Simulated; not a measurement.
# Phonon dispersion of La

La, tetragonal, space group I4/mmm (No. 139); a = 3.568 Å and c = 5.017 Å. The phonons were computed with LDA by linear response on a 4 × 4 × 2 mesh of wavevectors (a plane-wave cutoff of 420 eV and 12 × 12 × 8 k-points), at the computed lattice constants.

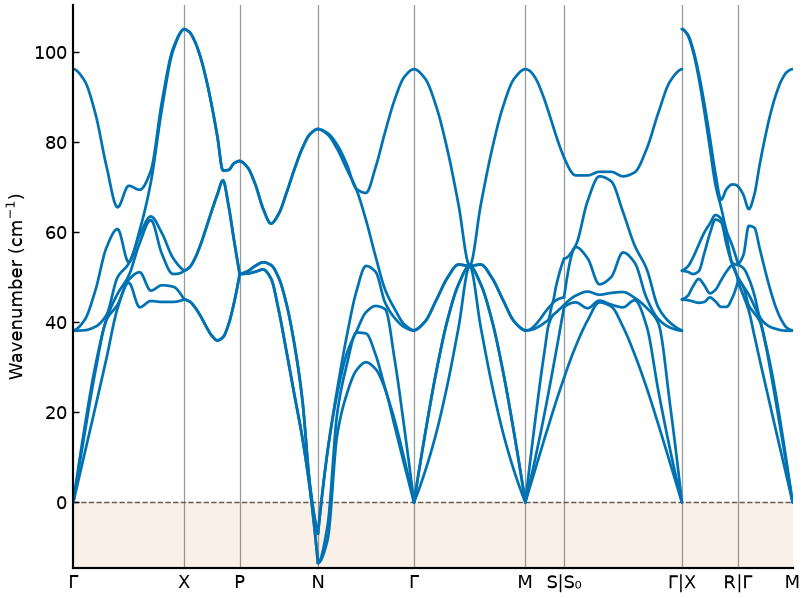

Imaginary frequencies are drawn below zero, as usual. Four branches dip below zero; the softest mode has 13.5i cm⁻¹, at N. In the harmonic approximation the energy therefore falls when the atoms are displaced along that mode, so this structure of La isn't a minimum of the energy with LDA. So small an imaginary frequency can change sign with the volume or the settings.

Whether La takes this structure at room conditions isn't tested here.

The underlying crystal structure is not the ambient form of La, or its cell was measured under non-ambient conditions.

Run time: 6.4 min on 4 threads of Arm Neoverse V2, shared host (DFPT phonons, LDA, La, 2 atoms, k-mesh 12×12×8, cutoff 420 eV, q-mesh 4×4×2).
